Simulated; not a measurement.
# Preparing Al2O3 (R-3c) as a host crystal, part 2 of 3

Aim: the runs on the perfect crystal Al2O3 (R-3c) that a defect calculation needs first.

Plane-wave PAW DFT, LDA; relaxation of the host's cell and atoms (the session's first sound run).

So far: The structure; Host cell relaxation; Primitive cell on a dense mesh.

**4. Self-consistent run**

This step: plane-wave PAW DFT, LDA; single point of the defect-free supercell, a test of its k-points.

System of this step: Al2O3 (R-3c). The cell holds 80 atoms: 32 Al and 48 O. Cell: a = 10.183 Å, b = 10.183 Å, c = 10.183 Å, α = 55.3°, β = 55.3°, γ = 55.3°.

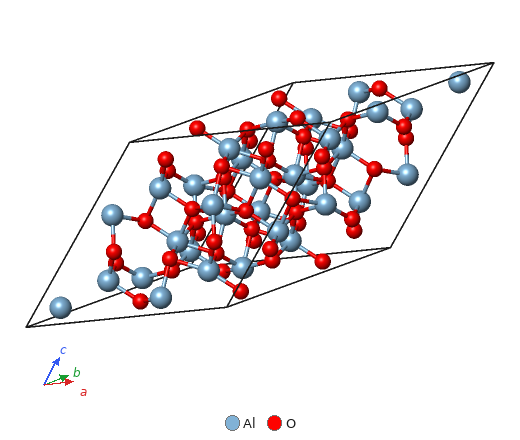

The cell of this step (aluminium light blue, oxygen red). Bonds to atoms that aren't drawn are left out.

Input file pristine.sampling/input.yaml:

```yaml
crystal:
  lattice:
    - [4.7292417105, 2.7304289746, 8.5945411704]
    - [-4.7292417105, 2.7304289746, 8.5945411704]
    - [0.0, -5.4608579492, 8.5945411704]
  atoms:
    - { symbol: Al, position: [0.323987302, 0.323987302, 0.323987302] }
    - { symbol: Al, position: [0.426012698, 0.426012698, 0.426012698] }
    - { symbol: Al, position: [0.073987302, 0.073987302, 0.073987302] }
    - { symbol: Al, position: [0.176012698, 0.176012698, 0.176012698] }
    - { symbol: O, position: [0.2220706784, 0.0279293216, 0.375] }
    - { symbol: O, position: [0.4720706784, 0.125, 0.2779293216] }
    - { symbol: O, position: [0.0279293216, 0.375, 0.2220706784] }
    - { symbol: O, position: [0.375, 0.2220706784, 0.0279293216] }
    - { symbol: O, position: [0.125, 0.2779293216, 0.4720706784] }
    - { symbol: O, position: [0.2779293216, 0.4720706784, 0.125] }
    - { symbol: Al, position: [0.323987302, 0.323987302, 0.823987302] }
    - { symbol: Al, position: [0.426012698, 0.426012698, 0.926012698] }
    - { symbol: Al, position: [0.073987302, 0.073987302, 0.573987302] }
    - { symbol: Al, position: [0.176012698, 0.176012698, 0.676012698] }
    - { symbol: O, position: [0.2220706784, 0.0279293216, 0.875] }
    - { symbol: O, position: [0.4720706784, 0.125, 0.7779293216] }
    - { symbol: O, position: [0.0279293216, 0.375, 0.7220706784] }
    - { symbol: O, position: [0.375, 0.2220706784, 0.5279293216] }
    - { symbol: O, position: [0.125, 0.2779293216, 0.9720706784] }
    - { symbol: O, position: [0.2779293216, 0.4720706784, 0.625] }
    - { symbol: Al, position: [0.323987302, 0.823987302, 0.323987302] }
    - { symbol: Al, position: [0.426012698, 0.926012698, 0.426012698] }
    - { symbol: Al, position: [0.073987302, 0.573987302, 0.073987302] }
    - { symbol: Al, position: [0.176012698, 0.676012698, 0.176012698] }
    - { symbol: O, position: [0.2220706784, 0.5279293216, 0.375] }
    - { symbol: O, position: [0.4720706784, 0.625, 0.2779293216] }
    - { symbol: O, position: [0.0279293216, 0.875, 0.2220706784] }
    - { symbol: O, position: [0.375, 0.7220706784, 0.0279293216] }
    - { symbol: O, position: [0.125, 0.7779293216, 0.4720706784] }
    - { symbol: O, position: [0.2779293216, 0.9720706784, 0.125] }
    - { symbol: Al, position: [0.323987302, 0.823987302, 0.823987302] }
    - { symbol: Al, position: [0.426012698, 0.926012698, 0.926012698] }
    - { symbol: Al, position: [0.073987302, 0.573987302, 0.573987302] }
    - { symbol: Al, position: [0.176012698, 0.676012698, 0.676012698] }
    - { symbol: O, position: [0.2220706784, 0.5279293216, 0.875] }
    - { symbol: O, position: [0.4720706784, 0.625, 0.7779293216] }
    - { symbol: O, position: [0.0279293216, 0.875, 0.7220706784] }
    - { symbol: O, position: [0.375, 0.7220706784, 0.5279293216] }
    - { symbol: O, position: [0.125, 0.7779293216, 0.9720706784] }
    - { symbol: O, position: [0.2779293216, 0.9720706784, 0.625] }
    - { symbol: Al, position: [0.823987302, 0.323987302, 0.323987302] }
    - { symbol: Al, position: [0.926012698, 0.426012698, 0.426012698] }
    - { symbol: Al, position: [0.573987302, 0.073987302, 0.073987302] }
    - { symbol: Al, position: [0.676012698, 0.176012698, 0.176012698] }
    - { symbol: O, position: [0.7220706784, 0.0279293216, 0.375] }
    - { symbol: O, position: [0.9720706784, 0.125, 0.2779293216] }
    - { symbol: O, position: [0.5279293216, 0.375, 0.2220706784] }
    - { symbol: O, position: [0.875, 0.2220706784, 0.0279293216] }
    - { symbol: O, position: [0.625, 0.2779293216, 0.4720706784] }
    - { symbol: O, position: [0.7779293216, 0.4720706784, 0.125] }
    - { symbol: Al, position: [0.823987302, 0.323987302, 0.823987302] }
    - { symbol: Al, position: [0.926012698, 0.426012698, 0.926012698] }
    - { symbol: Al, position: [0.573987302, 0.073987302, 0.573987302] }
    - { symbol: Al, position: [0.676012698, 0.176012698, 0.676012698] }
    - { symbol: O, position: [0.7220706784, 0.0279293216, 0.875] }
    - { symbol: O, position: [0.9720706784, 0.125, 0.7779293216] }
    - { symbol: O, position: [0.5279293216, 0.375, 0.7220706784] }
    - { symbol: O, position: [0.875, 0.2220706784, 0.5279293216] }
    - { symbol: O, position: [0.625, 0.2779293216, 0.9720706784] }
    - { symbol: O, position: [0.7779293216, 0.4720706784, 0.625] }
    - { symbol: Al, position: [0.823987302, 0.823987302, 0.323987302] }
    - { symbol: Al, position: [0.926012698, 0.926012698, 0.426012698] }
    - { symbol: Al, position: [0.573987302, 0.573987302, 0.073987302] }
    - { symbol: Al, position: [0.676012698, 0.676012698, 0.176012698] }
    - { symbol: O, position: [0.7220706784, 0.5279293216, 0.375] }
    - { symbol: O, position: [0.9720706784, 0.625, 0.2779293216] }
    - { symbol: O, position: [0.5279293216, 0.875, 0.2220706784] }
    - { symbol: O, position: [0.875, 0.7220706784, 0.0279293216] }
    - { symbol: O, position: [0.625, 0.7779293216, 0.4720706784] }
    - { symbol: O, position: [0.7779293216, 0.9720706784, 0.125] }
    - { symbol: Al, position: [0.823987302, 0.823987302, 0.823987302] }
    - { symbol: Al, position: [0.926012698, 0.926012698, 0.926012698] }
    - { symbol: Al, position: [0.573987302, 0.573987302, 0.573987302] }
    - { symbol: Al, position: [0.676012698, 0.676012698, 0.676012698] }
    - { symbol: O, position: [0.7220706784, 0.5279293216, 0.875] }
    - { symbol: O, position: [0.9720706784, 0.625, 0.7779293216] }
    - { symbol: O, position: [0.5279293216, 0.875, 0.7220706784] }
    - { symbol: O, position: [0.875, 0.7220706784, 0.5279293216] }
    - { symbol: O, position: [0.625, 0.7779293216, 0.9720706784] }
    - { symbol: O, position: [0.7779293216, 0.9720706784, 0.625] }
basis:
  ecutwfc: 420
  xc_grid: 2
hamiltonian:
  xc: lda
kpoints:
  mp_grid: { grid: [1, 1, 1] }
scf:
  occupations: { method: fermi_dirac, width: 0.01 }
  max_iter: 80
```

Run with:

```console
$ dft run input.yaml --threads 4 --pin off --max-ram 7536MiB --backend cpu --events-out ev --progress --plain --runs-dir out
```

Numbers of over 12 decimals in the logs are rounded to 6 here.

Log:

```text
[...]
Crystal: 80 atoms, lattice volume = 665.881 Å³
Basis set: ecut = 420 eV, 12965 PW (Γ), exchange–correlation on 144×144×144 points (8 copies of the dense FFT grid, shifted against one another)
Bands: 272, of which v1, the nominal top of the filled ones, is band 192 counted from 1 (191 counted from 0)
Symmetry: 96 space group operations
[...]
k-points: 1
[...]
SCF iter   1: F=—  HF=-43198.907556 eV  |F-HF|=—  |Δ(HF+E_count)|=         —  Δρ=1.68e-2  dr2=1.60e0  ethr=1.77e-3  ⟨swp⟩=8.0  Hψ=1426  notcnv=0  defer=16
[...]
SCF iter   6: F=-43198.397083 eV  HF=-43198.397083 eV  |F-HF|=1.68e-8  |Δ(HF+E_count)|=   4.44e-8  Δρ=2.96e-6  dr2=6.10e-8  ethr=1.73e-10  ⟨swp⟩=2.0  Hψ=418  notcnv=0
SCF 1 converged in 6 iterations: F = -43198.397083 eV  dr2 = 6.10e-8
[...]
SCF converged after 6 iterations
Free energy (F): -43198.397083 eV
[...]
Internal energy: -43198.397083 eV  (E = F + TS)
E sigma→0 (E₀):  -43198.397083 eV
Fermi energy:    10.888385 eV
[...]
```

Elapsed: 1.1 s, on 4 threads of AMD EPYC 9R45, shared host; peak memory 0.84 GiB.

Numbers from this step:

```
energy over dense mesh : 0.005716 eV/atom
```

**5. Defect free supercell relaxed from its symmetric sites**

This cell, the one that will hold the defects, is built from the relaxed host. Its coarser k-points can move the atoms a little, so it is relaxed from the symmetric sites, as the reference for the test of stability.

This step: plane-wave PAW DFT, LDA; relaxation of the defect-free supercell from its symmetric sites.

pristine.symmetric/input.yaml, as its differences from pristine.sampling/input.yaml of step 4:

```diff
@@ -96 +96,12 @@
   max_iter: 80
+output:
+  forces: true
+relax:
+  f_tol: 0.01
+  max_steps: 60
+  escape_saddle: false
+checkpoint:
+  write: "../pristine.symmetric.run"
+  compress: false
+  write_wavefunctions: false
+  write_every: 100000
```

Log:

```text
[...]
Crystal: 80 atoms, lattice volume = 665.881 Å³
Basis set: ecut = 420 eV, 12965 PW (Γ), exchange–correlation on 144×144×144 points (8 copies of the dense FFT grid, shifted against one another)
Bands: 272, of which v1, the nominal top of the filled ones, is band 192 counted from 1 (191 counted from 0)
Symmetry: 96 space group operations
[...]
k-points: 1
[...]
SCF iter   1: F=—  HF=-43198.907556 eV  |F-HF|=—  |Δ(HF+E_count)|=         —  Δρ=1.68e-2  dr2=1.60e0  ethr=1.77e-3  ⟨swp⟩=8.0  Hψ=1426  notcnv=0  defer=16
[...]
SCF iter   6: F=-43198.397083 eV  HF=-43198.397083 eV  |F-HF|=4.04e-9  |Δ(HF+E_count)|=   1.66e-7  Δρ=2.21e-6  dr2=3.12e-8  ethr=4.30e-10  ⟨swp⟩=1.0  Hψ=764  notcnv=0
SCF 1 converged in 6 iterations: F = -43198.397083 eV  dr2 = 3.12e-8
[...]
relax step   1: F+E_penalty+E_count = -43198.39708309 eV  Δ(F+E_penalty+E_count) = +0.000e0 eV  max|allowed force component| = 3.455e-2 eV/Å  Δτ_max = 0.0000 Å  (6 SCF iters, dr2 threshold 2.50e-6 eV, accepted)
[...]
relax step   2: F+E_penalty+E_count = -43198.39790573 eV  Δ(F+E_penalty+E_count) = -8.226e-4 eV  max|allowed force component| = 1.618e-2 eV/Å  Δτ_max = 0.0008 Å  (4 SCF iters, accepted)
relax step   3: F+E_penalty+E_count = -43198.39822811 eV  Δ(F+E_penalty+E_count) = -3.224e-4 eV  max|allowed force component| = 1.015e-2 eV/Å  Δτ_max = 0.0005 Å  (4 SCF iters, accepted)
SCF iter   1: F=—  HF=-43198.397798 eV  |F-HF|=—  |Δ(HF+E_count)|=         —  Δρ=5.41e-5  dr2=2.09e-5  ethr=1.61e-7  ⟨swp⟩=2.0  Hψ=516  notcnv=0  defer=76
[...]
SCF iter   3: F=-43198.398321 eV  HF=-43198.398321 eV  |F-HF|=6.86e-8  |Δ(HF+E_count)|=   2.11e-6  Δρ=4.69e-6  dr2=9.32e-8  ethr=2.60e-11  ⟨swp⟩=3.0  Hψ=979  notcnv=0
SCF 4 converged in 3 iterations: F = -43198.398321 eV  dr2 = 9.32e-8
relax step   4: F+E_penalty+E_count = -43198.39832084 eV  Δ(F+E_penalty+E_count) = -9.273e-5 eV  max|allowed force component| = 6.097e-5 eV/Å  Δτ_max = 0.0005 Å  (3 SCF iters, accepted)
SCF converged after 3 iterations
Free energy (F): -43198.398321 eV
[...]
Internal energy: -43198.398321 eV  (E = F + TS)
E sigma→0 (E₀):  -43198.398321 eV
Fermi energy:    10.891518 eV
[...]
--- Forces (eV/Å), atoms counted from 1 ---
  atom   1  Al     0.00000000    -0.00000000    -0.00006097
  atom   2  Al    -0.00000000     0.00000000     0.00006097
  atom   3  Al     0.00000000    -0.00000000    -0.00006097
  atom   4  Al     0.00000000     0.00000000     0.00006097
  atom   5  O      0.00000662     0.00000000    -0.00000000
  atom   6  O      0.00000331     0.00000573     0.00000000
  atom   7  O     -0.00000331    -0.00000573    -0.00000000
  atom   8  O     -0.00000331     0.00000573     0.00000000
  atom   9  O      0.00000331    -0.00000573    -0.00000000
  atom  10  O     -0.00000662    -0.00000000    -0.00000000
  atom  11  Al    -0.00000000    -0.00000000    -0.00006097
  atom  12  Al     0.00000000     0.00000000     0.00006097
  atom  13  Al     0.00000000    -0.00000000    -0.00006097
  atom  14  Al     0.00000000     0.00000000     0.00006097
  atom  15  O      0.00000662    -0.00000000    -0.00000000
  atom  16  O      0.00000331     0.00000573     0.00000000
  atom  17  O     -0.00000331    -0.00000573    -0.00000000
  atom  18  O     -0.00000331     0.00000573     0.00000000
  atom  19  O      0.00000331    -0.00000573    -0.00000000
  atom  20  O     -0.00000662     0.00000000    -0.00000000
  atom  21  Al     0.00000000    -0.00000000    -0.00006097
  atom  22  Al    -0.00000000     0.00000000     0.00006097
  atom  23  Al     0.00000000    -0.00000000    -0.00006097
  atom  24  Al    -0.00000000     0.00000000     0.00006097
  atom  25  O      0.00000662    -0.00000000    -0.00000000
  atom  26  O      0.00000331     0.00000573     0.00000000
  atom  27  O     -0.00000331    -0.00000573    -0.00000000
  atom  28  O     -0.00000331     0.00000573     0.00000000
  atom  29  O      0.00000331    -0.00000573    -0.00000000
  atom  30  O     -0.00000662     0.00000000     0.00000000
  atom  31  Al    -0.00000000    -0.00000000    -0.00006097
  atom  32  Al    -0.00000000     0.00000000     0.00006097
  atom  33  Al     0.00000000    -0.00000000    -0.00006097
  atom  34  Al    -0.00000000     0.00000000     0.00006097
  atom  35  O      0.00000662     0.00000000    -0.00000000
  atom  36  O      0.00000331     0.00000573     0.00000000
  atom  37  O     -0.00000331    -0.00000573    -0.00000000
  atom  38  O     -0.00000331     0.00000573     0.00000000
  atom  39  O      0.00000331    -0.00000573    -0.00000000
  atom  40  O     -0.00000662     0.00000000     0.00000000
[...]
atom  69  O      0.00000331    -0.00000573    -0.00000000
  atom  70  O     -0.00000662    -0.00000000     0.00000000
  atom  71  Al     0.00000000    -0.00000000    -0.00006097
  atom  72  Al    -0.00000000     0.00000000     0.00006097
  atom  73  Al     0.00000000    -0.00000000    -0.00006097
  atom  74  Al     0.00000000     0.00000000     0.00006097
  atom  75  O      0.00000662     0.00000000     0.00000000
  atom  76  O      0.00000331     0.00000573     0.00000000
  atom  77  O     -0.00000331    -0.00000573    -0.00000000
  atom  78  O     -0.00000331     0.00000573     0.00000000
  atom  79  O      0.00000331    -0.00000573    -0.00000000
  atom  80  O     -0.00000662    -0.00000000     0.00000000
  max |Σ_I F_I| component: 6.91e-19 eV/Å
--- Relaxed structure (4 steps of the walk, 4 accepted, 0 SCFs on fresh bases) ---
  F+E_penalty+E_count = -43198.39832084 eV   max|allowed force component| = 6.097e-5 eV/Å
  atoms:
    - { symbol: Al, position: [0.323973, 0.323973, 0.323973] }
    - { symbol: Al, position: [0.426027, 0.426027, 0.426027] }
    - { symbol: Al, position: [0.073973, 0.073973, 0.073973] }
    - { symbol: Al, position: [0.176027, 0.176027, 0.176027] }
    - { symbol: O, position: [0.221922, 0.028078, 0.375000] }
    - { symbol: O, position: [0.471922, 0.125000, 0.278078] }
    - { symbol: O, position: [0.028078, 0.375, 0.221922] }
    - { symbol: O, position: [0.375000, 0.221922, 0.028078] }
    - { symbol: O, position: [0.125, 0.278078, 0.471922] }
    - { symbol: O, position: [0.278078, 0.471922, 0.125] }
    - { symbol: Al, position: [0.323973, 0.323973, 0.823973] }
    - { symbol: Al, position: [0.426027, 0.426027, 0.926027] }
    - { symbol: Al, position: [0.073973, 0.073973, 0.573973] }
    - { symbol: Al, position: [0.176027, 0.176027, 0.676027] }
    - { symbol: O, position: [0.221922, 0.028078, 0.875000] }
    - { symbol: O, position: [0.471922, 0.125000, 0.778078] }
    - { symbol: O, position: [0.028078, 0.375000, 0.721922] }
    - { symbol: O, position: [0.375, 0.221922, 0.528078] }
    - { symbol: O, position: [0.125000, 0.278078, 0.971922] }
    - { symbol: O, position: [0.278078, 0.471922, 0.625] }
    - { symbol: Al, position: [0.323973, 0.823973, 0.323973] }
    - { symbol: Al, position: [0.426027, 0.926027, 0.426027] }
    - { symbol: Al, position: [0.073973, 0.573973, 0.073973] }
    - { symbol: Al, position: [0.176027, 0.676027, 0.176027] }
    - { symbol: O, position: [0.221922, 0.528078, 0.375] }
    - { symbol: O, position: [0.471922, 0.625, 0.278078] }
    - { symbol: O, position: [0.028078, 0.875, 0.221922] }
    - { symbol: O, position: [0.375000, 0.721922, 0.028078] }
    - { symbol: O, position: [0.125, 0.778078, 0.471922] }
    - { symbol: O, position: [0.278078, 0.971922, 0.125] }
    - { symbol: Al, position: [0.323973, 0.823973, 0.823973] }
    - { symbol: Al, position: [0.426027, 0.926027, 0.926027] }
    - { symbol: Al, position: [0.073973, 0.573973, 0.573973] }
    - { symbol: Al, position: [0.176027, 0.676027, 0.676027] }
    - { symbol: O, position: [0.221922, 0.528078, 0.875000] }
    - { symbol: O, position: [0.471922, 0.625, 0.778078] }
    - { symbol: O, position: [0.028078, 0.875000, 0.721922] }
    - { symbol: O, position: [0.375, 0.721922, 0.528078] }
    - { symbol: O, position: [0.125, 0.778078, 0.971922] }
    - { symbol: O, position: [0.278078, 0.971922, 0.625] }
    - { symbol: Al, position: [0.823973, 0.323973, 0.323973] }
    - { symbol: Al, position: [0.926027, 0.426027, 0.426027] }
    - { symbol: Al, position: [0.573973, 0.073973, 0.073973] }
    - { symbol: Al, position: [0.676027, 0.176027, 0.176027] }
    - { symbol: O, position: [0.721922, 0.028078, 0.375000] }
    - { symbol: O, position: [0.971922, 0.125000, 0.278078] }
    - { symbol: O, position: [0.528078, 0.375, 0.221922] }
    - { symbol: O, position: [0.875, 0.221922, 0.028078] }
    - { symbol: O, position: [0.625, 0.278078, 0.471922] }
    - { symbol: O, position: [0.778078, 0.471922, 0.125000] }
    - { symbol: Al, position: [0.823973, 0.323973, 0.823973] }
    - { symbol: Al, position: [0.926027, 0.426027, 0.926027] }
    - { symbol: Al, position: [0.573973, 0.073973, 0.573973] }
    - { symbol: Al, position: [0.676027, 0.176027, 0.676027] }
    - { symbol: O, position: [0.721922, 0.028078, 0.875000] }
    - { symbol: O, position: [0.971922, 0.125, 0.778078] }
    - { symbol: O, position: [0.528078, 0.375000, 0.721922] }
    - { symbol: O, position: [0.875, 0.221922, 0.528078] }
    - { symbol: O, position: [0.625, 0.278078, 0.971922] }
    - { symbol: O, position: [0.778078, 0.471922, 0.625] }
    - { symbol: Al, position: [0.823973, 0.823973, 0.323973] }
    - { symbol: Al, position: [0.926027, 0.926027, 0.426027] }
    - { symbol: Al, position: [0.573973, 0.573973, 0.073973] }
    - { symbol: Al, position: [0.676027, 0.676027, 0.176027] }
    - { symbol: O, position: [0.721922, 0.528078, 0.375000] }
    - { symbol: O, position: [0.971922, 0.625, 0.278078] }
    - { symbol: O, position: [0.528078, 0.875000, 0.221922] }
    - { symbol: O, position: [0.875000, 0.721922, 0.028078] }
    - { symbol: O, position: [0.625000, 0.778078, 0.471922] }
    - { symbol: O, position: [0.778078, 0.971922, 0.125000] }
    - { symbol: Al, position: [0.823973, 0.823973, 0.823973] }
    - { symbol: Al, position: [0.926027, 0.926027, 0.926027] }
    - { symbol: Al, position: [0.573973, 0.573973, 0.573973] }
    - { symbol: Al, position: [0.676027, 0.676027, 0.676027] }
    - { symbol: O, position: [0.721922, 0.528078, 0.875000] }
    - { symbol: O, position: [0.971922, 0.625, 0.778078] }
    - { symbol: O, position: [0.528078, 0.875000, 0.721922] }
    - { symbol: O, position: [0.875, 0.721922, 0.528078] }
    - { symbol: O, position: [0.625, 0.778078, 0.971922] }
    - { symbol: O, position: [0.778078, 0.971922, 0.625] }
```

Run time: 3.9 s. Hardware: 4 threads; peak memory 0.88 GiB; 13 s of CPU time.

No atom moved by 0.005 Å in the relaxation.

(Part 2 of 3 ends here.)

[Logs are printed without paths, hosts, clocks, repeated set-up lines and the standing remarks that a program may print on its own settings, such as how far it seeks lower states.]

[Hosts, paths, dates, database ids (printed as entryN), source tags and the programs' standing remarks are cut or masked in the printed files.]

[Runs of the host that timed out are not shown.]

[For some hosts the program warned that the k-mesh of the response run may be too coarse for force constants and the static dielectric constant; such warnings are not always shown.]
